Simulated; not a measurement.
# Cl vacancy in Na₂MgCl₄: how the atoms around it move

A Cl vacancy in Na₂MgCl₄, a crystal with space group Pbam: neutral, in a supercell of 41 atoms whose total spin moment was set to 1 μB. The atoms were relaxed with r²SCAN.

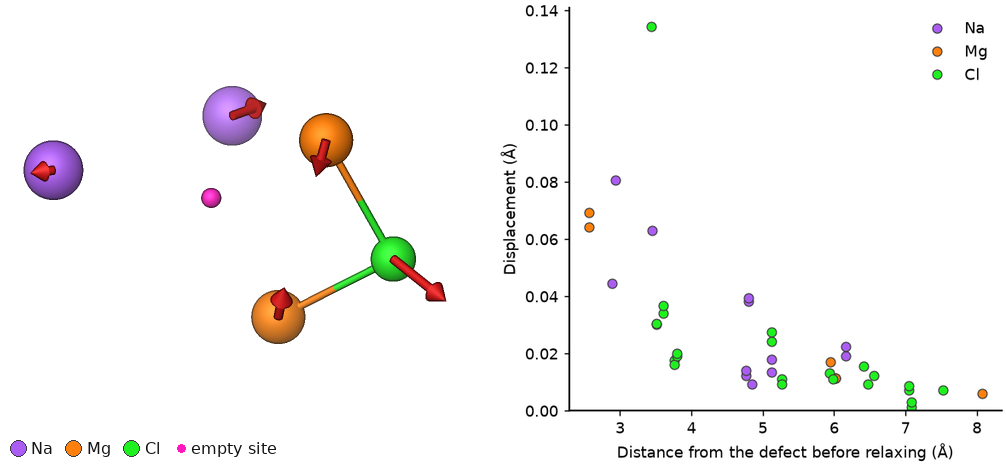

Left: the surroundings of the defect before relaxing, with arrows 11 times as long as the displacements. Right: how far each atom moves.

The nearest neighbours of the empty site are two Mg. Their distance from it shrinks from 2.56 to 2.51 Å on average. The largest displacement is 0.13 Å; beyond 3.4 Å, half the shortest distance between a defect and its periodic image, no atom moves by more than 0.07 Å.

Cost of the run (relaxation of atoms, r2SCAN, spin-polarised, Na12Mg6Cl23, 41 atoms, k-mesh 1×1×1, cutoff 500 eV): 2.8 min of wall time on 4 threads of Arm Neoverse V2, shared host.
